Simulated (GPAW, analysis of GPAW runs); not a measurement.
## Charge-transition level of interstitial Mn in Si (PBE) (GPAW)

Subject: interstitial Mn in Si. Wanted: its charge-transition level, in one set-up (PBE, plane waves 500 eV, 32-site cell, PBE lattice, k: the zone centre alone then 2x2x2 shifted, no spin, dielectric constants 11.7 and 11.7 (handbook)). The model is a cell of 32 host atoms with 1 Mn put in. The level is the Fermi energy at which two charge states have equal formation energy, after a correction for the images of the charge.

**The experiment.** (+1/0) level below the conduction-band bottom: 0.42 eV, by DLTS (quoted in “Electronic structure of transition-atom impurities in semiconductors: Substitutional 3d impurities in silicon”, 1983, A. Zunger and U. Lindefelt, quoting earlier work (1981)).

Program: GPAW 26.7.0. Level of theory: GPAW plane-wave PAW DFT, PBE; relaxation of all atoms of a defect supercell. Results are calculated unless marked as measured.

## Step 1: Set-up

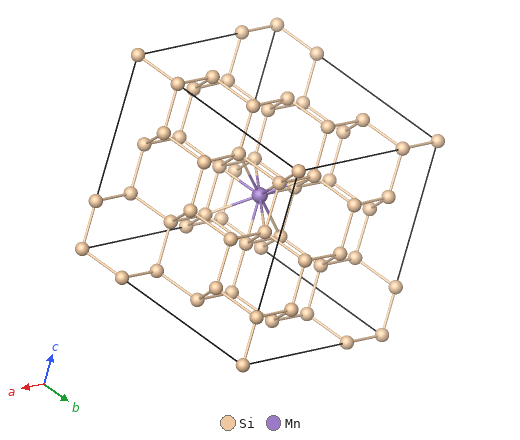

Start, viewed from a free direction; silicon light orange, manganese light purple. Some periodic images of atoms are drawn too.

The cell holds 33 atoms: 32 Si and 1 Mn. Cell: a = 9.483 Å, b = 9.483 Å, c = 9.483 Å, α = 109.5°, β = 109.5°, γ = 109.5°. It derives from Si (space group Fd-3m). Nearest the centre at fractional (0.250, 0.250, 0.250): Mn33 at 0.02 Å, Si5 at 2.36 Å, Si6 at 2.36 Å, Si2 at 2.37 Å, Si11 at 2.38 Å, Si17 at 2.73 Å, Si27 at 2.74 Å, Si18 at 2.75 Å. The cell carries charge +1.

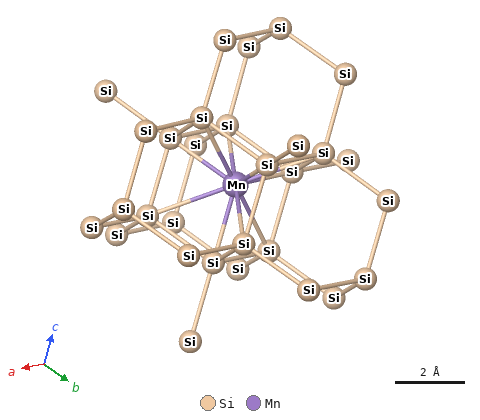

The atoms within 5 Å of the centre.

The host's primitive cell comes from a first run (GPAW plane-wave PAW DFT, PBE; relaxation of cell and atoms of a defect-free cell): vectors of 3.871, 3.871 and 3.871 Å. That is 20.51 Å³ an atom, 2.4 % over the diffraction cell's volume. The supercell is built on it.

## Step 2: Relaxation, charge +1

Every later number rests on the structure around the defect, so the atoms are relaxed at the host's lattice first.

Input file run.py:

```python
import numpy as np
from ase.io import read, write
from ase.parallel import parprint, world
from gpaw import GPAW, PW
from ase.optimize import BFGS

atoms = read('POSCAR')
calc = GPAW(mode=PW(500),
            xc='PBE',
            kpts={'size': (1, 1, 1), 'gamma': True},
            charge=1,
            occupations={'name': 'fermi-dirac', 'width': 0.01},
            nbands=81,
            convergence={'density': 1e-05, 'forces': 0.001},
            maxiter=150,
            symmetry='off',
            txt='gpaw.txt')
atoms.calc = calc
opt = BFGS(atoms, trajectory='relax.traj', logfile='-')
done = opt.run(fmax=0.02, steps=80)
parprint('Converged:', done)
energy = atoms.get_potential_energy()
forces = atoms.get_forces()
parprint(f'Energy: {energy:.6f} eV, largest force {np.linalg.norm(forces, axis=1).max():.4f} eV/A')
calc.write('gs.gpw')
write('final.xyz', atoms)
for s in range(calc.get_number_of_spins()):
    parprint('Levels (eV), spin', s, calc.get_eigenvalues(kpt=0, spin=s)[-16:].round(3))
```

Input file POSCAR:

```
Si Mn
 1.0000000000000000
    -5.4748449704608877    5.4748449704608877    5.4748449704608859
     5.4748449704608868   -5.4748449704608877    5.4748449704608859
     5.4748449704608841    5.4748449704608877   -5.4748449704608859
 Si  Mn 
  32   1
Direct
  0.0021625546276954  0.0001201005776413  0.5014745666364566
  0.0013834590738649  0.2518073667440345  0.2525009633643044
  0.0020915658832862  0.5013568036484097 -0.0000529971513093
 -0.0018645044198135  0.7479804905238661  0.7497445316388514
  0.2510242010174853  0.0007472006892606  0.2486669665835624
  0.2475949564127683  0.2492690658974412 -0.0004172594171793
  0.2507299431757734  0.5000815579040669  0.7522759186041432
  0.2492608660216680  0.7512878633797787  0.4989014057746973
  0.5016160513629216  0.0003079716476481  0.0022177169791042
  0.5008018090782489  0.2525178552210979  0.7509163538572526
  0.4997718481144185  0.5009991928807750  0.5020768900051431
  0.5004866936000296  0.7484059454197101  0.2507664273744379
  0.7497510212415863 -0.0011664329728551  0.7513834492714357
  0.7502979458137730  0.2513306014005988  0.4987685824533621
  0.7485091507188866  0.5005047922916660  0.2509271745924862
  0.7488626599120182  0.7498230242110868 -0.0022954069431272
  0.0004889109307581  0.0024339416347934  0.2508076836790315
 -0.0006500113832170  0.2494208604619248 -0.0024368392936301
 -0.0015070277794005  0.5008906326255745  0.7490655896299701
  0.0005232811921634  0.7483758615006547  0.5006841079306263
  0.2484667241147619 -0.0025360722995462 -0.0016694965868315
  0.2518813102295753  0.2513543104096500  0.7496869006590595
  0.2498098780417449  0.5021024859587875  0.5002747150460051
  0.2482900283565086  0.7497241214395955  0.2478545164626342
  0.5020868908369417  0.0018337574560065  0.7503120417102387
  0.5004698061457619  0.2494403038579328  0.5019039270397768
  0.4992179551264074  0.4984877268348268  0.2475255297608716
  0.4980727574549496  0.7491781011596116 -0.0023143359823340
  0.7497961492581647  0.0001924932789593  0.4979120943488148
  0.7494094193721040  0.2515780544178966  0.2492821135431960
  0.7491797765577063  0.4979905373358757 -0.0022570355180601
  0.7509393112968171  0.7518224728119139  0.7524150309534838
  0.2523853435248302  0.2520508270089533  0.2515003230541205
```

Run with:

```console
$ OMP_NUM_THREADS=1 mpirun -n 4 gpaw python run.py > stdout
```

The log of the run:

```text
__  _  _
 | _ |_)|_||  |
 |__||  | ||/\| - 26.7.0

Input parameters:
  mode=PW(ecut=500.0),
  charge=1,
  convergence={'density': 1e-05, 'forces': 0.001},
  kpts=MonkhorstPack(size=(1, 1, 1), gamma=True),
  maxiter=150,
  nbands=81,
  occupations=Occupations(name='fermi-dirac', width=0.01),
  symmetry=Symmetry(point_group=False, time_reversal=False),
  xc=XC(name='PBE')

Diagonalizing LCAO Hamiltonian
Converting LCAO to pw mode

             Si Si
                 Si
               Si Si        Si
                   Si Si
                Si  Si
          Si         Si SSi
                Si        Si Si
             Si     Mn Si  Si
                 Si  Si        Si
                  Si  Si    Si  Si  Si
                    Si           Si
                        Si

Atoms  # Å, Bohr magnetons
|    | symbol |         x |         y |         z |    initial magnetic moments |
|----|--------|-----------|-----------|-----------|-----------------------------|
|  0 |     Si |  2.734313 |  2.756678 | -2.732998 | ( 0.0000,  0.0000,  0.0000) |
|  1 |     Si |  2.753436 |  0.011372 |  0.003777 | ( 0.0000,  0.0000,  0.0000) |
|  2 |     Si |  2.733110 | -2.733690 |  2.756592 | ( 0.0000,  0.0000,  0.0000) |
|  3 |     Si |  8.210020 | -0.000550 | -0.019866 | ( 0.0000,  0.0000,  0.0000) |
|  4 |     Si | -0.008815 |  2.731641 |  0.016996 | ( 0.0000,  0.0000,  0.0000) |
|  5 |     Si |  0.006881 | -0.011450 |  2.722538 | ( 0.0000,  0.0000,  0.0000) |
|  6 |     Si |  5.483755 |  2.753433 | -0.008017 | ( 0.0000,  0.0000,  0.0000) |
|  7 |     Si |  5.479928 | -0.017112 |  2.746441 | ( 0.0000,  0.0000,  0.0000) |
|  8 |     Si | -2.732442 |  2.756726 |  2.735815 | ( 0.0000,  0.0000,  0.0000) |
|  9 |     Si |  2.751834 |  5.470467 |  0.013158 | ( 0.0000,  0.0000,  0.0000) |
| 10 |     Si |  2.755513 |  2.742074 |  2.730273 | ( 0.0000,  0.0000,  0.0000) |
| 11 |     Si |  2.730227 |  0.015588 |  5.464586 | ( 0.0000,  0.0000,  0.0000) |
| 12 |     Si |  0.002551 |  8.224865 | -0.015323 | ( 0.0000,  0.0000,  0.0000) |
| 13 |     Si | -0.001088 |  5.462450 |  2.753080 | ( 0.0000,  0.0000,  0.0000) |
| 14 |     Si |  0.016002 |  2.731573 |  5.464370 | ( 0.0000,  0.0000,  0.0000) |
| 15 |     Si | -0.007309 | -0.017825 |  8.217639 | ( 0.0000,  0.0000,  0.0000) |
[...]
| 32 |     Mn |  1.375094 |  1.378757 |  1.384785 | ( 0.0000,  0.0000,  0.0000) |

Unit cell  # Å
| periodic |         x |         y |         z |  lengths |     angles |
|----------|-----------|-----------|-----------|----------|------------|
|      yes | -5.474845 |  5.474845 |  5.474845 | 9.482710 | 109.471221 |
|      yes |  5.474845 | -5.474845 |  5.474845 | 9.482710 | 109.471221 |
|      yes |  5.474845 |  5.474845 | -5.474845 | 9.482710 | 109.471221 |

Number of symmetries: 1
Symmetry operations  # r_c * U_cc + t_c -> r_c
|   | kind |            matrix            |
|---|------|------------------------------|
| 0 |  E   |  1, 0, 0,  0, 1, 0,  0, 0, 1 |

BZ-sampling:
  Number of BZ points: 1
  Number of IBZ points: 1

  Monkhorst-Pack size: [1, 1, 1]
  Monkhorst-Pack shift: [0, 0, 0]

K-points  # in reciprocal-cell coordinates
|   |                                coordinates |     weight |
|---|--------------------------------------------|------------|
| 0 | (  0.00000000,   0.00000000,   0.00000000) | 1.00000000 |

Plane wave coefficients: 8364
Cutoff: 500.0 eV

Spin-components: 1 (collinear spins)
Bands:           81
Projectors:      166
Spin-degeneracy: 2
Datatype:        float64

Density:
  Valence electrons: 143.0
  Components: 1
  Grid points: [49 49 49]
  Charge: 1.0  # |e|

Potential:
  Grid points: [49 49 49]

species:
  Si:
    name:    Silicon
    Z:       14.0
    valence: 4
    core:    10
    charge:  0.0  # [|e|]
    compensation charges:
      type: gauss
      rc: 0.33  # [Å]
      lmax: 2
    cutoffs:
      filter: 1.86  # [Å]
      core: 2.06  # [Å]
    projectors
    | kind |    occ | energy [eV] | rcut [Å] |
    |------|--------|-------------|----------|
    |   3s |  2.000 |     -10.812 |    1.058 |
    |   3p |  2.000 |      -4.081 |    1.058 |
    |    s |        |      16.399 |    1.058 |
    |    p |        |      23.130 |    1.058 |
    |    d |        |       0.000 |    1.058 |

    Using partial waves for Si as LCAO basis

  Mn:
    name:    Manganese
    Z:       25.0
    valence: 15
    core:    10
    charge:  0.0  # [|e|]
    compensation charges:
      type: gauss
      rc: 0.38  # [Å]
      lmax: 2
    cutoffs:
      filter: 2.14  # [Å]
      core: 0.86  # [Å]
    projectors
    | kind |    occ | energy [eV] | rcut [Å] |
    |------|--------|-------------|----------|
    |   3s |  2.000 |     -85.859 |    1.275 |
    |   4s |  2.000 |      -5.106 |    1.275 |
    |   3p |  6.000 |     -54.597 |    1.281 |
    |   4p |  0.000 |      -1.371 |    1.281 |
    |   3d |  5.000 |      -6.771 |    1.138 |
    |    d |        |      20.441 |    1.138 |

    Using partial waves for Mn as LCAO basis

Reference energy: -283877.104080  # eV

eigensolver:
  PPCG
  Converge bands: occupied
  niter=2

density mixing:
  MSR1-Mixer
  Pratt-step length: 0.05
  Maximum mixing coefficient: 0.75
  Old densities: 10
  SVD Regularization: 0.005
  Good broyden scale: 1.0
  Trust region scale: 1.0
  Backstep threshold: 4.0
  History deletion threshold: 6.0
  Fourier metric: weight=20.0, sigma=0.015

occupation numbers:
  Fermi-Dirac:
    width: 0.0100  # eV

poisson solver:
  ecut: 4000.0  # eV
  uniform background charge: 1.0  # electrons

xc functional:
  name: PBE with 2 nearest neighbor stencil

Initialization done in: 1.881 s

convergence criteria:
- Maximum integral of absolute [dens]ity change: 1e-05 electrons / valence electron
- Maximum change in the atomic [forces] across last 2 cycles: 0.001 eV/Ang OR
Maximum error relative to the maximum force is below inf
- Maximum [total energy] change in last 3 cyles: 0.0005 eV / valence electron
- Maximum integral of absolute [eigenst]ate change: 4e-08 eV^2 / valence electron
maximum number of iterations: 150

SCF iterations
|iter     | |      energy | eigst |  dens |force |
|---------|-|-------------|-------|-------|------|
|iter:   1| | -187.179968 | +0.26 |       |      |
|iter:   2| | -184.374695 | -0.51 | -0.79 |      |
|iter:   3| | -183.657097 | -1.56 | -0.85 |      |
|iter:   4| | -203.549447 | -0.08 | -0.87 |      |
|iter:   5| | -188.725619 | -0.84 | -1.15 |      |
|iter:   6| | -187.918015 | -0.72 | -1.24 |      |
|iter:   7| | -182.049210 | -0.51 | -1.22 |      |
|iter:   8| | -182.151429 | -1.32 | -1.68 |      |
[...]
No difference between direct/indirect transitions

Forces  # eV/Ang
|        x |        y |        z |
|----------|----------|----------|
[...]
Si Si
                 Si
               Si Si        Si
                   Si Si
          Si    Si  Si  Si
                    SSi  Si
               Si         Si Si
             Si     Mn Si  Si
                 Si  Si        Si
                  Si  Si    Si  Si  Si
                    Si           Si
                        Si

Atoms  # Å, Bohr magnetons
|    | symbol |         x |         y |         z |    initial magnetic moments |
|----|--------|-----------|-----------|-----------|-----------------------------|
[...]
| 32 |     Mn |  1.372281 |  1.372633 |  1.368429 | ( 0.0000,  0.0000,  0.0000) |

Unit cell  # Å
| periodic |         x |         y |         z |  lengths |     angles |
|----------|-----------|-----------|-----------|----------|------------|
|      yes | -5.474845 |  5.474845 |  5.474845 | 9.482710 | 109.471221 |
|      yes |  5.474845 | -5.474845 |  5.474845 | 9.482710 | 109.471221 |
|      yes |  5.474845 |  5.474845 | -5.474845 | 9.482710 | 109.471221 |

Initialization done in: 0.673 s

convergence criteria:
- Maximum integral of absolute [dens]ity change: 1e-05 electrons / valence electron
- Maximum change in the atomic [forces] across last 2 cycles: 0.001 eV/Ang OR
Maximum error relative to the maximum force is below inf
- Maximum [total energy] change in last 3 cyles: 0.0005 eV / valence electron
- Maximum integral of absolute [eigenst]ate change: 4e-08 eV^2 / valence electron
maximum number of iterations: 150

SCF iterations
|iter     | |      energy | eigst |  dens |force |
|---------|-|-------------|-------|-------|------|
|iter:   1| | -182.323424c| -5.06 |       |      |
|iter:   2| | -182.323418c| -6.35 | -3.71 |      |
|iter:   3| | -182.323404c| -6.03 | -3.76 |      |
|iter:   4| | -182.323400c| -6.48 | -3.94 |      |
|iter:   5| | -182.323399c| -7.13 | -4.12 |      |
|iter:   6| | -182.323399c| -7.45c| -4.27 |      |
|iter:   7| | -182.323399c| -7.52c| -4.68 |      |
|iter:   8| | -182.323399c| -7.97c| -5.10c|-1.98 |
|iter:   9| | -182.323399c| -8.25c| -5.46c|-3.60c|

Converged in 9 steps
SCF loop duration: 9.317 s (1.035 s/step)
Energy contributions relative to reference atoms: (reference = -283877.104080)

Energy contributions:
  Kinetic:         176.345222
  Coulomb:        -161.018230
  Zero:             -0.147900
  External:          0.000000
  Xc:             -197.502482
  Entropy:          -0.000020
  Spinorbit:         0.000000
  ----------------------------
  Free energy:    -182.323409
  Extrapolated:   -182.323399

dipole moment: (-68.436930, 26.087885, -20.728351)  # |e|*Ang

Fermi level: 5.535
Eigenvalues  # (at kpt = [0.000, 0.000, 0.000])
| band index |      eig [eV] | occ [0-2] |
|------------|---------------|-----------|
[...]
|        ... |               |           |
[...]
|        ... |               |           |
[...]
Gap: 0.218 eV
Transition (v -> c):
  (s=0, k=0, n=70, [0.00, 0.00, 0.00]) -> (s=0, k=0, n=71, [0.00, 0.00, 0.00])
No difference between direct/indirect transitions

Forces  # eV/Ang
|        x |        y |        z |
|----------|----------|----------|
[...]
Si Si
                 Si
               Si Si        Si
                   Si Si
          Si    Si  Si  Si
                    SSi  Si
               Si         Si Si
             Si     Mn Si  Si
                 Si  Si        Si
                  Si  Si    Si  Si  Si
                    Si           Si
                        Si

Atoms  # Å, Bohr magnetons
|    | symbol |         x |         y |         z |    initial magnetic moments |
|----|--------|-----------|-----------|-----------|-----------------------------|
[...]
| 24 |     Si |  1.371570 |  6.838182 | -1.366747 | ( 0.0000,  0.0000,  0.0000) |
| 25 |     Si |  1.361895 |  4.088680 |  1.366074 | ( 0.0000,  0.0000,  0.0000) |
| 26 |     Si |  1.377019 |  1.366394 |  4.090121 | ( 0.0000,  0.0000,  0.0000) |
| 27 |     Si |  1.366159 | -1.367588 |  6.844328 | ( 0.0000,  0.0000,  0.0000) |
| 28 |     Si | -1.367086 |  6.841475 |  1.372221 | ( 0.0000,  0.0000,  0.0000) |
| 29 |     Si | -1.368598 |  4.097181 |  4.110816 | ( 0.0000,  0.0000,  0.0000) |
| 30 |     Si | -1.364709 |  1.366904 |  6.848952 | ( 0.0000,  0.0000,  0.0000) |
| 31 |     Si |  4.107476 |  4.107330 |  4.110947 | ( 0.0000,  0.0000,  0.0000) |
| 32 |     Mn |  1.372087 |  1.372729 |  1.368338 | ( 0.0000,  0.0000,  0.0000) |

Unit cell  # Å
| periodic |         x |         y |         z |  lengths |     angles |
|----------|-----------|-----------|-----------|----------|------------|
|      yes | -5.474845 |  5.474845 |  5.474845 | 9.482710 | 109.471221 |
|      yes |  5.474845 | -5.474845 |  5.474845 | 9.482710 | 109.471221 |
|      yes |  5.474845 |  5.474845 | -5.474845 | 9.482710 | 109.471221 |

Initialization done in: 0.676 s

convergence criteria:
- Maximum integral of absolute [dens]ity change: 1e-05 electrons / valence electron
- Maximum change in the atomic [forces] across last 2 cycles: 0.001 eV/Ang OR
Maximum error relative to the maximum force is below inf
- Maximum [total energy] change in last 3 cyles: 0.0005 eV / valence electron
- Maximum integral of absolute [eigenst]ate change: 4e-08 eV^2 / valence electron
maximum number of iterations: 150

SCF iterations
|iter     | |      energy | eigst |  dens |force |
|---------|-|-------------|-------|-------|------|
|iter:   1| | -182.323527c| -5.04 |       |      |
|iter:   2| | -182.323518c| -6.34 | -3.66 |      |
|iter:   3| | -182.323505c| -6.38 | -3.72 |      |
|iter:   4| | -182.323500c| -6.37 | -3.85 |      |
|iter:   5| | -182.323499c| -7.40c| -4.01 |      |
|iter:   6| | -182.323498c| -7.39 | -4.08 |      |
|iter:   7| | -182.323498c| -7.92c| -4.27 |      |
|iter:   8| | -182.323498c| -7.92c| -4.52 |      |
|iter:   9| | -182.323498c| -8.01c| -4.97 |      |
|iter:  10| | -182.323498c| -8.39c| -5.44c|-1.99 |
|iter:  11| | -182.323498c| -8.92c| -5.88c|-3.84c|

Converged in 11 steps
SCF loop duration: 10.937 s (0.994 s/step)
Energy contributions relative to reference atoms: (reference = -283877.104080)

Energy contributions:
  Kinetic:         176.323083
  Coulomb:        -161.001881
  Zero:             -0.147885
  External:          0.000000
  Xc:             -197.496805
  Entropy:          -0.000019
  Spinorbit:         0.000000
  ----------------------------
  Free energy:    -182.323508
  Extrapolated:   -182.323498

dipole moment: (-68.460488, 26.060011, -20.701350)  # |e|*Ang

Fermi level: 5.535
Eigenvalues  # (at kpt = [0.000, 0.000, 0.000])
| band index |      eig [eV] | occ [0-2] |
|------------|---------------|-----------|
[...]
|        ... |               |           |
[...]
|         72 |         5.644 |     0.000 |
|         73 |         5.904 |     0.000 |
|         74 |         6.202 |     0.000 |
|         75 |         6.202 |     0.000 |
|         76 |         6.365 |     0.000 |
|         77 |         6.369 |     0.000 |
|         78 |         6.371 |     0.000 |
|        ... |               |           |
|         80 |         7.525 |     0.000 |

Gap: 0.218 eV
Transition (v -> c):
  (s=0, k=0, n=70, [0.00, 0.00, 0.00]) -> (s=0, k=0, n=71, [0.00, 0.00, 0.00])
No difference between direct/indirect transitions

Forces  # eV/Ang
|        x |        y |        z |
|----------|----------|----------|
[...]
| -0.00938 |  0.00466 | -0.00439 |  # Si  25
|  0.01311 |  0.00332 |  0.00591 |  # Si  26
| -0.00277 | -0.00286 |  0.00789 |  # Si  27
|  0.00092 |  0.00368 |  0.00374 |  # Si  28
|  0.00111 |  0.00401 |  0.01129 |  # Si  29
| -0.00685 |  0.00486 | -0.00086 |  # Si  30
| -0.00934 | -0.00387 | -0.01440 |  # Si  31
|  0.00501 |  0.00157 | -0.00431 |  # Mn  32

# Writing to gs.gpw (mode='')
```

It took 3 min on 4 MPI ranks of Arm Neoverse V1, shared host; peak memory 1.1 GiB; 12 min of CPU time.

The run converged, but on settings that a careful run would not use, so its numbers are not the defect's.

[end of part 1 of 2]

[Logs are printed without paths, hosts, clocks, repeated set-up lines and the standing remarks that a program may print on its own settings, such as how far it seeks lower states.]

[Hosts, paths, dates, database ids (printed as entryN), source tags and the programs' standing remarks are cut or masked in the printed files.]

[For some hosts the program warned that the k-mesh of the response run may be too coarse for force constants and the static dielectric constant; such warnings are not shown here.]
